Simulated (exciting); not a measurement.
RbAlF4, space group P4/mmm, F K edge of atom 3, with 1 Al at 1.75 Å (terminal, site symmetry 4mm); the tensor is averaged over the atoms equivalent by symmetry. Method: exciting, all-electron LAPW+lo, LDA, exchange and screened direct term (singlet BSE), 4×4×2 shifted k points, 35 conduction bands, |G+q| up to 3 bohr⁻¹, full RPA screening with nempty = 62, Lorentzian half width 0.45 eV.

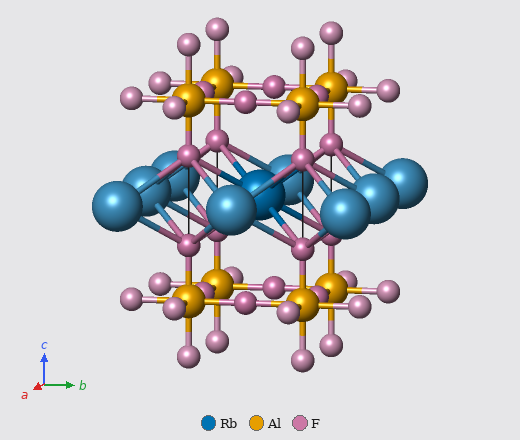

The structure (rubidium blue, aluminium orange, fluorine pink). Some periodic images of atoms are drawn too.

```xyz
6
Lattice="3.6586 0.0000 0.0000 0.0000 3.6586 0.0000 0.0000 0.0000 6.3061" Properties=species:S:1:pos:R:3 pbc="T T T"
Rb    1.8293    1.8293    3.1530
Al    0.0000    0.0000    0.0000
F     0.0000    0.0000    4.5593
F     0.0000    0.0000    1.7468
F     0.0000    1.8293    0.0000
F     1.8293    0.0000    0.0000
```

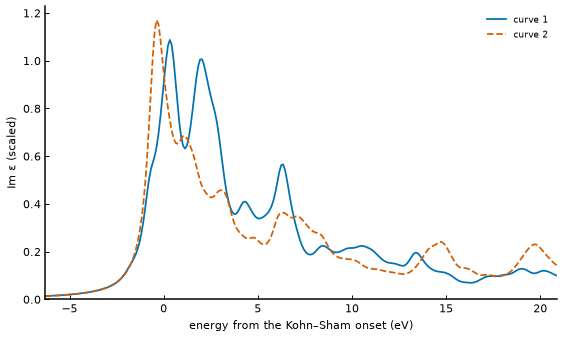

Energy from the Kohn–Sham onset, core level to the lowest empty state found on the meshes used; scaled to the maximum of the polarisation mean.

Question: The curves are the diagonal elements of Im ε for ε ∥ c and ⊥ c. Which is which?

Curve 1: ε ∥ c, maxima 0.3 eV (1.09), 2.0 eV (1.01) and 6.3 eV (0.57); 4 lower ones aren't listed. Curve 2: ε ⊥ c, maxima -0.4 eV (1.17), 1.1 eV (0.68) and 3.0 eV (0.46); 3 lower ones aren't listed. A K edge probes the empty p states along ε, which follow the bonds' lengths and directions.

Run times and hardware (exciting, LDA, LAPW, RbAlF4, 6 atoms), all on 2 MPI ranks of Intel Xeon at 2.50GHz (Skylake/Cascade Lake), shared host:

| run | k-mesh | empty bands | wall time |
| --- | --- | --- | --- |
| SCF | 4×4×3 | – | 13 min |
| core-level BSE, from stored matrix elements | 4×4×2 | 35 | 38 min |

Each time is that of one step. Some steps read the files of earlier runs, which need not all be listed here.

[Banner, clock and machine lines of the logs are left out without a mark of their own.]

[Logs are printed without paths, hosts, clocks, repeated set-up lines and the standing remarks that a program may print on its own settings, such as how far it seeks lower states.]

[Hosts, paths, dates, database ids (printed as entryN), source tags and the programs' standing remarks are cut or masked in the printed files.]
